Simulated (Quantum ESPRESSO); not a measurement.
## BAs (F-43m): functionals and potentials for phonons

Aim: how far do the phonons of BAs (F-43m) hang on the functional and the potentials?

Program: Quantum ESPRESSO 7.5. Level of theory: DFT LDA, scalar-relativistic, plane waves, GBRV ultrasoft pseudopotentials. Results are calculated unless marked as measured.

The experiments to compare with:

For BAs, zinc blende (CVT-grown single crystal, 100 K), “Thermal expansion coefficients of high thermal conducting BAs and BP materials” (2019, arxiv:1906.04101) gives, by single-crystal XRD (Mo K-alpha): lattice constant a (cubic a at 100 K) 4.7741 ± 0.0015 Å.

“Basic Physical Properties of Cubic Boron Arsenide” (2019, arxiv:1911.11281) reports for BAs, zinc blende, by UV-visible absorption (single crystal grown by chemical vapor transport, 300 K): band gap (indirect optical gap from absorption edge) 1.82 eV [room-temperature optical absorption edge, not a zero-temperature fundamental gap].

Report form: the programs' logs are mostly left out.

### Step 1. The starting structure

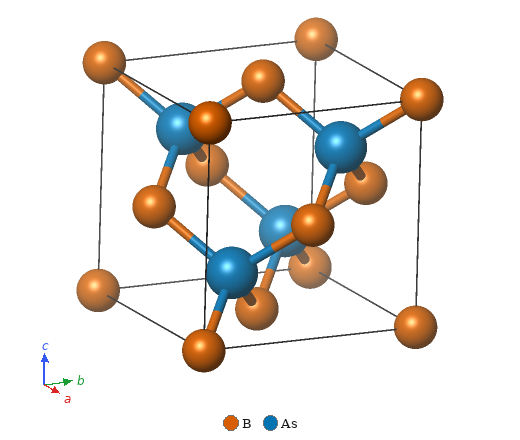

The cell as given, slightly off an axis (boron orange, arsenic blue). This picture shows the conventional cell, with its axes. Bonds to atoms that aren't drawn are left out. Some periodic images of atoms are drawn too.

Structure file:

```cif
data_structure
_symmetry_space_group_name_H-M 'F-43m'
_symmetry_Int_Tables_number 216
_cell_length_a 4.7770
_cell_length_b 4.7770
_cell_length_c 4.7770
_cell_angle_alpha 90.000
_cell_angle_beta 90.000
_cell_angle_gamma 90.000
_cell_volume 109.01
loop_
_atom_site_label
_atom_site_type_symbol
_atom_site_symmetry_multiplicity
_atom_site_Wyckoff_symbol
_atom_site_fract_x
_atom_site_fract_y
_atom_site_fract_z
_atom_site_occupancy
B1 B 4 a 0.00000 0.00000 0.00000 1
As1 As 4 d 0.25000 0.25000 0.75000 1
```

### Step 2. A first look

Before anything dear is run, a loose run with smearing shows whether this is a metal and how far the cell is from rest.

Input file probe.in:

```
&CONTROL
  calculation = 'scf'
  prefix      = 'x'
  outdir      = './tmp'
  pseudo_dir  = './pseudo'
  tprnfor     = .true.
  tstress     = .true.
  verbosity   = 'high'
/
&SYSTEM
  ibrav       = 0
  nat         = 2
  ntyp        = 2
  ecutwfc     = 40.0
  ecutrho     = 240.0
  occupations = 'smearing'
  smearing    = 'gaussian'
  degauss     = 0.01
/
&ELECTRONS
  conv_thr         = 1.0d-07
  mixing_beta      = 0.7
  electron_maxstep = 100
/
ATOMIC_SPECIES
 B      10.8100  B.upf
 As     74.9216  As.upf
CELL_PARAMETERS angstrom
     0.000000000    2.388500000    2.388500000
     2.388500000    0.000000000    2.388500000
     2.388500000    2.388500000    0.000000000
ATOMIC_POSITIONS crystal
 B      0.000000000   0.000000000   0.000000000
 As     0.250000000   0.250000000   0.250000000
K_POINTS automatic
 6 6 6 0 0 0
```

Started as:

```sh
$ OMP_NUM_THREADS=1 mpirun -n 4 pw.x -nk 4 -in probe.in > probe.out
```

Wall time 6.1 s (4 MPI ranks of Intel Xeon at 2.70GHz, shared host); 8.7 s of CPU time.

This step gave:

* volume per atom: 13.63 Å³
* pressure: -2.55 GPa
* gap on the k-mesh: 1.222 eV

A gap of 1.2 eV opens on this mesh, so the crystal is taken as an insulator; the start stands at -2.5 GPa.

### Step 3. Relaxing the cell and atoms

The relaxation runs at a cutoff a fifth above that of the response, since stress converges more slowly with the basis than frequencies do. Forces and stress are brought to rest with tight thresholds.

Input file relax.in:

```
&CONTROL
  calculation   = 'vc-relax'
  prefix        = 'x'
  outdir        = './tmp'
  pseudo_dir    = './pseudo'
  tprnfor       = .true.
  tstress       = .true.
  forc_conv_thr = 2.0d-05
  etot_conv_thr = 1.0d-07
  nstep         = 40
/
&SYSTEM
  ibrav       = 0
  nat         = 2
  ntyp        = 2
  ecutwfc     = 48
  ecutrho     = 288.0
  occupations = 'fixed'
  nbnd        = 6
/
&ELECTRONS
  conv_thr         = 1.0d-11
  mixing_beta      = 0.7
  electron_maxstep = 100
/
&IONS
/
&CELL
  press_conv_thr = 0.2
/
ATOMIC_SPECIES
 B      10.8100  B.upf
 As     74.9216  As.upf
CELL_PARAMETERS angstrom
     0.000000000    2.388500000    2.388500000
     2.388500000    0.000000000    2.388500000
     2.388500000    2.388500000    0.000000000
ATOMIC_POSITIONS crystal
 B      0.000000000   0.000000000   0.000000000
 As     0.250000000   0.250000000   0.250000000
K_POINTS automatic
 8 8 8 0 0 0
```

Started as:

```sh
$ OMP_NUM_THREADS=1 mpirun -n 4 pw.x -nk 4 -in relax.in > relax.out
```

Elapsed: 11 s, on 4 MPI ranks.

The steps of the relaxation:

| step | energy less that of the first step (eV) | largest force (eV/Å) | pressure (GPa) | volume (Å³) |
| --- | --- | --- | --- | --- |
| 1 | 0.0000 | 0.0000 | -2.62 | 27.25 |
| 2 | -0.0038 | 0.0000 | -0.75 | 26.89 |
| 3 | -0.0041 | 0.0000 | 0.02 | 26.75 |
| 4 | -0.0041 | 0.0000 | 0.00 | 26.75 |
| 5 | -0.0039 | 0.0000 | 0.01 | 26.75 |

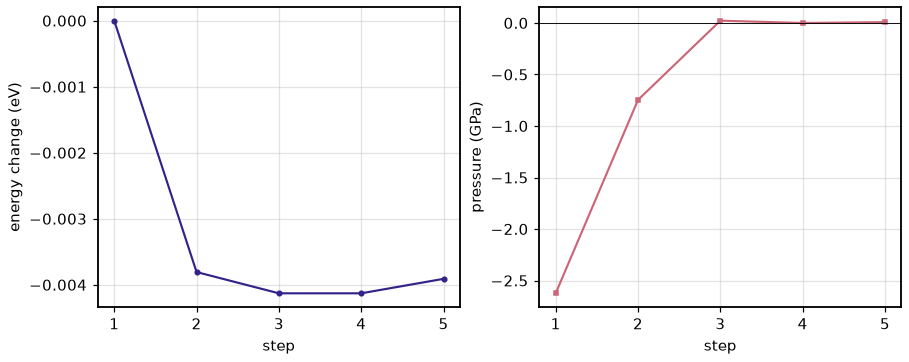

Energy and pressure along the relaxation.

| conventional cell, symmetrised | before | after | change |
| --- | --- | --- | --- |
| a (Å) | 4.777 | 4.748 | -0.6 % |
| b (Å) | 4.777 | 4.748 | -0.6 % |
| c (Å) | 4.777 | 4.748 | -0.6 % |
| volume (Å³/atom) | 13.63 | 13.38 | -1.8 % |

Final coordinates:

```cif
data_structure
_symmetry_space_group_name_H-M 'P 1'
_symmetry_Int_Tables_number 1
_cell_length_a 3.3570
_cell_length_b 3.3570
_cell_length_c 3.3570
_cell_angle_alpha 60.000
_cell_angle_beta 60.000
_cell_angle_gamma 60.000
_cell_volume 26.75
loop_
_atom_site_label
_atom_site_type_symbol
_atom_site_fract_x
_atom_site_fract_y
_atom_site_fract_z
_atom_site_occupancy
B1 B 0.00000 0.00000 0.00000 1
As2 As 0.25000 0.25000 0.25000 1
```

The last row of the table of steps is pw.x's closing run on a basis chosen anew for the final cell, so its energy can jump.

Read from the output:

- volume per atom: 13.38 Å³
- pressure: 0.008 GPa
- gap on the k-mesh: 1.119 eV

The volume changes by -1.8 % from the cell with which this run began.

### Step 4. Ground state

The response is built on this ground state, so it is converged far tighter than an energy would need. With a gap, occupations are fixed, which also allows the response to an electric field.

Input file scf.in:

```
&CONTROL
  calculation = 'scf'
  prefix      = 'x'
  outdir      = './tmp'
  pseudo_dir  = './pseudo'
  tprnfor     = .true.
  tstress     = .true.
/
&SYSTEM
  ibrav       = 0
  nat         = 2
  ntyp        = 2
  ecutwfc     = 40.0
  ecutrho     = 240.0
  occupations = 'fixed'
  nbnd        = 6
/
&ELECTRONS
  conv_thr         = 1.0d-12
  mixing_beta      = 0.7
  electron_maxstep = 100
/
ATOMIC_SPECIES
 B      10.8100  B.upf
 As     74.9216  As.upf
CELL_PARAMETERS angstrom
     0.000000000    2.373788357    2.373788357
     2.373788357    0.000000000    2.373788357
     2.373788357    2.373788357    0.000000000
ATOMIC_POSITIONS crystal
 B      0.000000000   0.000000000   0.000000000
 As     0.250000000   0.250000000   0.250000000
K_POINTS automatic
 8 8 8 0 0 0
```

Started as:

```sh
$ OMP_NUM_THREADS=1 mpirun -n 4 pw.x -nk 4 -in scf.in > scf.out
```

Run time: 3.3 s. Hardware: 4 MPI ranks; 12 s of CPU time.

Numbers from this step:

| Quantity | Value |
| --- | --- |
| pressure | 0.042 GPa |

The cell stands at 0.042 GPa, close enough for phonons.

### Step 5. Zone-centre response

At q = 0 one unit cell holds all displacements; symmetry groups them into irreducible representations that are solved one by one. The response to a field gives ε∞ and the Born charges, which polar modes need.

Input file ph.in:

```
phonons
&INPUTPH
  prefix = 'x'
  outdir = './tmp'
  fildyn = 'g.dyn'
  tr2_ph = 1.0d-18
  epsil  = .true.
/
0.000000000000 0.000000000000 0.000000000000
```

Started as:

```sh
$ OMP_NUM_THREADS=1 mpirun -n 4 ph.x -nk 4 -in ph.in > ph.out
```

It took 22 s on 4 MPI ranks; 89 s of CPU time.

This step gave:

| Item | Value |
| --- | --- |
| miss of the charge sum rule | 0.08589 e |
| largest acoustic frequency at the zone centre before the sum rule | -8.28 cm⁻¹ |
| highest optical zone-centre mode (no LO-TO term) | 702.3 cm⁻¹ |
| lowest optical zone-centre mode | 702.3 cm⁻¹ |
| mean high-frequency dielectric constant | 10.08 |
| largest Born charge in size (third of the trace) | 0.5695 e |

Born charge (rows field, columns displacement), before the sum rule (e), principal values of the symmetric part by kind of site:

| atom | atoms with these values | low | middle | high | mean |
| --- | --- | --- | --- | --- | --- |
| B1 | 1 | -0.5695 | -0.5695 | -0.5695 | -0.5695 |
| As2 | 1 | 0.4836 | 0.4836 | 0.4836 | 0.4836 |

In full for As2:

```
0.4836 0.0000 0.0000
0.0000 0.4836 0.0000
0.0000 0.0000 0.4836
```

High-frequency dielectric tensor:

```
10.08  0.00  0.00
 0.00 10.08  0.00
 0.00  0.00 10.08
```

The acoustic modes at Γ come out as far as 8.3 cm⁻¹ from zero, where they should vanish, a small numerical error; the Born charges miss their sum rule by 0.086 e, too much: mesh or cutoff is short for the field response.

### Step 6. Modes with the sum rule

A rigid shift of the crystal must cost nothing, but grids and finite bases break this; the acoustic sum rule is imposed before the matrix is diagonalised again. With Born charges the intensities follow, and the static dielectric tensor.

Input file dynmat.in:

```
&INPUT
  fildyn = 'g.dyn'
  asr    = 'simple'
  fileig = 'dynmat.eig'
  lperm  = .true.
/
```

Started as:

```sh
$ dynmat.x -in dynmat.in > dynmat.out
```

The job ended after 1.7 s (1 thread).

This step gave:

- highest optical zone-centre mode (no LO-TO term): 702.4 cm⁻¹
- lowest optical zone-centre mode: 702.4 cm⁻¹
- mean static dielectric constant: 10.19

Unit eigenvectors of the mass-weighted matrix after the sum rule; no LO-TO term. The modes at Γ (shares of kinetic energy by element, %):

| mode | frequency (cm⁻¹) | symmetry | B % | As % |
| --- | --- | --- | --- | --- |
| 1 | 0.0 | acoustic | 13 | 87 |
| 2 | 0.0 | acoustic | 13 | 87 |
| 3 | 0.0 | acoustic | 13 | 87 |
| 4 | 702.4 | T2 | 87 | 13 |
| 5 | 702.4 | T2 | 87 | 13 |
| 6 | 702.4 | T2 | 87 | 13 |

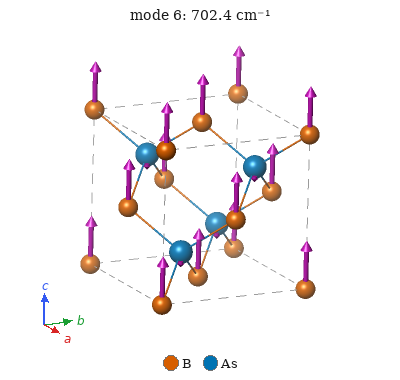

Displacement patterns of mode 6 at Γ; arrows are exaggerated. Bonds to atoms that aren't drawn are left out. Some periodic images of atoms are drawn too.

Degenerate modes summed, no LO-TO term. Lines of the infrared spectrum (strongest = 100):

| position (cm⁻¹) | lines merged | label | IR intensity, relative |
| --- | --- | --- | --- |
| 702 | 3 | T2 | 100 |

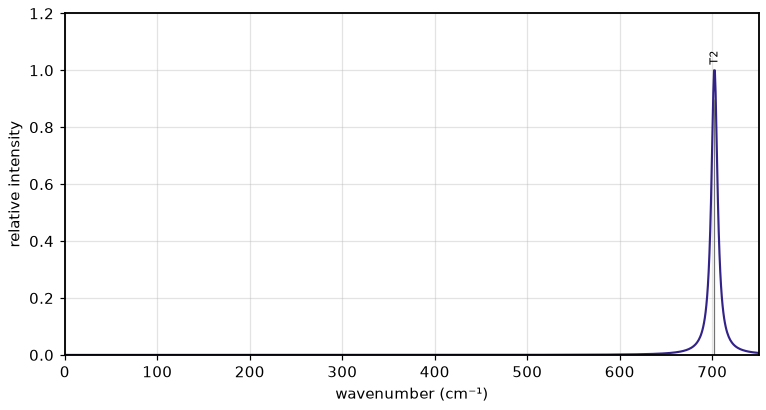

The infrared spectrum, broadened with Lorentzians of width 8 cm⁻¹; bars mark the lines.

Static dielectric tensor (ions relaxed, fixed cell):

```
10.19  0.00  0.00
 0.00 10.19  0.00
 0.00  0.00 10.19
```

The rule moves no optical mode by more than 0.1 cm⁻¹.

### Step 7. Modes along a direction of q (1 0 0)

A longitudinal polar mode sets up a macroscopic field that stiffens it; the term hangs on the direction from which q goes to zero.

Input file dynmat.in:

```
&INPUT
  fildyn = 'g.dyn'
  asr    = 'simple'
  fileig = 'dynmat.eig'
  q(1)   = 1.0
  q(2)   = 0.0
  q(3)   = 0.0
/
```

Started as:

```sh
$ dynmat.x -in dynmat.in > dynmat.out
```

Run time: 0.69 s. Hardware: 1 thread.

Read from the output:

```yaml
highest_mode_moved_by_the_lo_to_term: 706.2 cm⁻¹
```

Zone-centre frequencies as printed; negative means imaginary. Modes:

| mode | frequency (cm⁻¹) |
| --- | --- |
| 1 | 0 |
| 2 | 0 |
| 3 | 0 |
| 4 | 702.4 |
| 5 | 702.4 |
| 6 | 706.2 |

The field moves one mode, from 702 to 706 cm⁻¹; the others stay.

### Step 8. Relaxation, PBE, GBRV ultrasoft

Each level has its own equilibrium cell, and frequencies belong to that cell.

The potential files change with the level, under the same file names as before.

This step: DFT PBE, scalar-relativistic, plane waves, GBRV ultrasoft pseudopotentials (Quantum ESPRESSO 7.5).

Changes to relax.in since step 3:

```diff
@@ -34,5 +34,5 @@
 CELL_PARAMETERS angstrom
-     0.000000000    2.388500000    2.388500000
-     2.388500000    0.000000000    2.388500000
-     2.388500000    2.388500000    0.000000000
+     0.000000000    2.373788357    2.373788357
+     2.373788357    0.000000000    2.373788357
+     2.373788357    2.373788357    0.000000000
 ATOMIC_POSITIONS crystal
```

Started as:

```sh
$ OMP_NUM_THREADS=1 mpirun -n 4 pw.x -nk 4 -in relax.in > relax.out
```

Run time: 17 s. Hardware: 4 MPI ranks; 68 s of CPU time.

Relaxation path:

| step | energy less that of the first step (eV) | largest force (eV/Å) | pressure (GPa) | volume (Å³) |
| --- | --- | --- | --- | --- |
| 1 | 0.0000 | 0.0000 | 6.48 | 26.75 |
| 2 | -0.0222 | 0.0000 | 1.62 | 27.65 |
| 3 | -0.0239 | 0.0000 | 0.11 | 27.96 |
| 4 | -0.0239 | 0.0000 | 0.00 | 27.98 |
| 5 | -0.0239 | 0.0000 | 0.00 | 27.98 |
| 6 | -0.0244 | 0.0000 | -0.02 | 27.98 |

| conventional cell, symmetrised | before | after | change |
| --- | --- | --- | --- |
| a (Å) | 4.748 | 4.819 | +1.5 % |
| b (Å) | 4.748 | 4.819 | +1.5 % |
| c (Å) | 4.748 | 4.819 | +1.5 % |
| volume (Å³/atom) | 13.38 | 13.99 | +4.6 % |

The relaxed structure:

```
CELL_PARAMETERS angstrom
0.00000 2.40957 2.40957
2.40957 0.00000 2.40957
2.40957 2.40957 0.00000
ATOMIC_POSITIONS crystal
B 0.00000 0.00000 0.00000
As 0.25000 0.25000 0.25000
```

Numbers from this step:

| Property | Result |
| --- | --- |
| volume per atom | 13.99 Å³ |
| pressure | -0.016 GPa |
| gap on the k-mesh | 1.221 eV |

The volume changes by +4.6 % from the cell with which this run began.

### Step 9. Self-consistent run for the response, PBE, GBRV ultrasoft

Changes to scf.in since step 4:

```diff
@@ -26,5 +26,5 @@
 CELL_PARAMETERS angstrom
-     0.000000000    2.373788357    2.373788357
-     2.373788357    0.000000000    2.373788357
-     2.373788357    2.373788357    0.000000000
+     0.000000000    2.409571898    2.409571898
+     2.409571898    0.000000000    2.409571898
+     2.409571898    2.409571898    0.000000000
 ATOMIC_POSITIONS crystal
```

Started as:

```sh
$ OMP_NUM_THREADS=1 mpirun -n 4 pw.x -nk 4 -in scf.in > scf.out
```

Wall time 3.2 s (4 MPI ranks); 12 s of CPU time.

This step gave:

- pressure: 0.031 GPa

### Step 10. Linear response at Γ, PBE, GBRV ultrasoft

It starts from a fresh copy of the ground state of step 9.

ph.in is that of step 5.

Started as:

```sh
$ OMP_NUM_THREADS=1 mpirun -n 4 ph.x -nk 4 -in ph.in > ph.out
```

Elapsed: 19 s, on 4 MPI ranks; 75 s of CPU time.

Read from the output:

```
miss of the charge sum rule                                       : 0.08611 e
largest acoustic frequency at the zone centre before the sum rule : 12.96 cm⁻¹
highest optical zone-centre mode (no LO-TO term)                  : 681.1 cm⁻¹
lowest optical zone-centre mode                                   : 681.1 cm⁻¹
mean high-frequency dielectric constant                           : 10.30
largest Born charge in size (third of the trace)                  : 0.4759 e
```

Born charge (rows field, columns displacement), before the sum rule (e), principal values of the symmetric part by kind of site:

| atom | atoms with these values | low | middle | high | mean |
| --- | --- | --- | --- | --- | --- |
| B1 | 1 | -0.4759 | -0.4759 | -0.4759 | -0.4759 |
| As2 | 1 | 0.3898 | 0.3898 | 0.3898 | 0.3898 |

In full for As2:

```
0.3898 0.0000 0.0000
0.0000 0.3898 0.0000
0.0000 0.0000 0.3898
```

The acoustic modes at Γ come out as far as 13.0 cm⁻¹ from zero, where they should vanish, a sizeable error of basis and grid; the Born charges miss their sum rule by 0.086 e, too much: mesh or cutoff is short for the field response.

### Step 11. Modes with the sum rule, PBE, GBRV ultrasoft

Input file dynmat.in:

```
&INPUT
  fildyn = 'g.dyn'
  asr    = 'simple'
  fileig = 'dynmat.eig'
  lperm  = .true.
/
```

Started as:

```sh
$ dynmat.x -in dynmat.in > dynmat.out
```

The job ended after 0.68 s (1 thread).

Read from the output:

| Quantity | Value |
| --- | --- |
| highest optical zone-centre mode (no LO-TO term) | 680.3 cm⁻¹ |
| lowest optical zone-centre mode | 680.3 cm⁻¹ |
| mean static dielectric constant | 10.37 |

Unit eigenvectors of the mass-weighted matrix after the sum rule; no LO-TO term. The modes at Γ (shares of kinetic energy by element, %):

| mode | frequency (cm⁻¹) | symmetry | B % | As % |
| --- | --- | --- | --- | --- |
| 1 | 0.0 | acoustic | 13 | 87 |
| 2 | 0.0 | acoustic | 13 | 87 |
| 3 | 0.0 | acoustic | 13 | 87 |
| 4 | 680.3 | T2 | 87 | 13 |
| 5 | 680.3 | T2 | 87 | 13 |
| 6 | 680.3 | T2 | 87 | 13 |

With PBE and GBRV ultrasoft the highest optical mode lies at 680 cm⁻¹, -3.1 % from the first level, in a cell 4.6 % larger.

### Step 12. Check by a frozen phonon, PBE, GBRV ultrasoft

The atoms are moved along one mode, by 0.015 Å at most in any Cartesian component, and the restoring forces give its frequency without the response code: a check of the response kernel of this functional.

frozen.in, as its differences from scf.in of step 9:

```diff
@@ -6,3 +6,2 @@
   tprnfor     = .true.
-  tstress     = .true.
 /
@@ -18,3 +17,3 @@
 &ELECTRONS
-  conv_thr         = 1.0d-12
+  conv_thr         = 1.0d-11
   mixing_beta      = 0.7
@@ -30,4 +29,4 @@
 ATOMIC_POSITIONS crystal
- B      0.000000000   0.000000000   0.000000000
- As     0.250000000   0.250000000   0.250000000
+ B     -0.003112586   0.003112586   0.003112586
+ As     0.250449120   0.249550880   0.249550880
 K_POINTS automatic
```

Started as:

```sh
$ OMP_NUM_THREADS=1 mpirun -n 4 pw.x -nk 4 -in frozen.in > frozen.out
```

It took 4.2 s on 4 MPI ranks; 16 s of CPU time.

This step gave:

```yaml
gap_on_the_k_mesh: 1.099 eV
frequency_from_the_forces: 680.6 cm⁻¹
frequency_from_linear_response: 680.3 cm⁻¹
```

The forces give 680.6 cm⁻¹ against 680.3 cm⁻¹ from linear response after the sum rule and 681.1 cm⁻¹ before it.

### Step 13. Modes along a direction of q (0 0 1)

Input file dynmat.in:

```
&INPUT
  fildyn = 'g.dyn'
  asr    = 'simple'
  fileig = 'dynmat.eig'
  q(1)   = 0.0
  q(2)   = 0.0
  q(3)   = 1.0
/
```

Started as:

```sh
$ dynmat.x -in dynmat.in > dynmat.out
```

Run time: 0.67 s. Hardware: 1 thread.

This step gave:

| Quantity | Value |
| --- | --- |
| highest mode moved by the LO-TO term | 682.8 cm⁻¹ |

Zone-centre frequencies as printed; negative means imaginary. Modes:

| mode | frequency (cm⁻¹) |
| --- | --- |
| 1 | 0 |
| 2 | 0 |
| 3 | 0 |
| 4 | 680.3 |
| 5 | 680.3 |
| 6 | 682.8 |

The field moves one mode, from 680 to 683 cm⁻¹; the others stay.

### Step 14. Relaxing the cell and atoms, PBEsol, GBRV ultrasoft

The potential files change with the level, under the same file names as before.

This step: DFT PBEsol, scalar-relativistic, plane waves, GBRV ultrasoft pseudopotentials (Quantum ESPRESSO 7.5).

relax.in is that of step 8.

Started as:

```sh
$ OMP_NUM_THREADS=1 mpirun -n 4 pw.x -nk 4 -in relax.in > relax.out
```

It took 14 s on 4 MPI ranks.

Relaxation path:

| step | energy less that of the first step (eV) | largest force (eV/Å) | pressure (GPa) | volume (Å³) |
| --- | --- | --- | --- | --- |
| 1 | 0.0000 | 0.0000 | 3.00 | 26.75 |
| 2 | -0.0048 | 0.0000 | 0.74 | 27.16 |
| 3 | -0.0051 | 0.0000 | 0.02 | 27.30 |
| 4 | -0.0051 | 0.0000 | 0.00 | 27.31 |
| 5 | -0.0053 | 0.0000 | -0.01 | 27.31 |

| conventional cell, symmetrised | before | after | change |
| --- | --- | --- | --- |
| a (Å) | 4.748 | 4.780 | +0.7 % |
| b (Å) | 4.748 | 4.780 | +0.7 % |
| c (Å) | 4.748 | 4.780 | +0.7 % |
| volume (Å³/atom) | 13.38 | 13.65 | +2.1 % |

Final coordinates:

```xyz
2
Lattice="0.0000 2.3900 2.3900 2.3900 0.0000 2.3900 2.3900 2.3900 0.0000" Properties=species:S:1:pos:R:3 pbc="T T T"
B     0.0000    0.0000    0.0000
As    1.1950    1.1950    1.1950
```

Numbers from this step:

```yaml
volume_per_atom: 13.65 Å³
pressure: -0.009 GPa
gap_on_the_k_mesh: 1.098 eV
```

The volume changes by +2.1 % from the cell with which this run began.

### Step 15. Ground state, PBEsol, GBRV ultrasoft

Changes to scf.in since step 9:

```diff
@@ -26,5 +26,5 @@
 CELL_PARAMETERS angstrom
-     0.000000000    2.409571898    2.409571898
-     2.409571898    0.000000000    2.409571898
-     2.409571898    2.409571898    0.000000000
+     0.000000000    2.390048422    2.390048422
+     2.390048422    0.000000000    2.390048422
+     2.390048422    2.390048422    0.000000000
 ATOMIC_POSITIONS crystal
```

Started as:

```sh
$ OMP_NUM_THREADS=1 mpirun -n 4 pw.x -nk 4 -in scf.in > scf.out
```

The job ended after 3.4 s (4 MPI ranks; 12 s of CPU time).

Numbers from this step:

- pressure: 0.037 GPa

### Step 16. Zone-centre response, PBEsol, GBRV ultrasoft

It starts from a fresh copy of the ground state of step 15.

ph.in is that of step 10.

Started as:

```sh
$ OMP_NUM_THREADS=1 mpirun -n 4 ph.x -nk 4 -in ph.in > ph.out
```

Elapsed: 23 s, on 4 MPI ranks.

Numbers from this step:

| Property | Result |
| --- | --- |
| miss of the charge sum rule | 0.09083 e |
| largest acoustic frequency at the zone centre before the sum rule | -18.85 cm⁻¹ |
| highest optical zone-centre mode (no LO-TO term) | 693 cm⁻¹ |
| lowest optical zone-centre mode | 693 cm⁻¹ |
| mean high-frequency dielectric constant | 10.32 |
| largest Born charge in size (third of the trace) | 0.5237 e |

Born charge (rows field, columns displacement), before the sum rule (e), principal values of the symmetric part by kind of site:

| atom | atoms with these values | low | middle | high | mean |
| --- | --- | --- | --- | --- | --- |
| B1 | 1 | -0.5237 | -0.5237 | -0.5237 | -0.5237 |
| As2 | 1 | 0.4329 | 0.4329 | 0.4329 | 0.4329 |

In full for As2:

```
0.4329 0.0000 0.0000
0.0000 0.4329 0.0000
0.0000 0.0000 0.4329
```

The acoustic modes at Γ come out as far as 18.9 cm⁻¹ from zero, where they should vanish, a sizeable error of basis and grid or of the response kernel of this functional; the Born charges miss their sum rule by 0.091 e, too much: mesh or cutoff is short for the field response.

(Part 1 of 2 ends here.)

[Host names and launcher messages were left out of these logs when they were recorded.]

[Logs are printed without paths, hosts, clocks, repeated set-up lines and the standing remarks that a program may print on its own settings, such as how far it seeks lower states.]

[Hosts, paths, dates, database ids (printed as entryN), source tags and the programs' standing remarks are cut or masked in the printed files.]
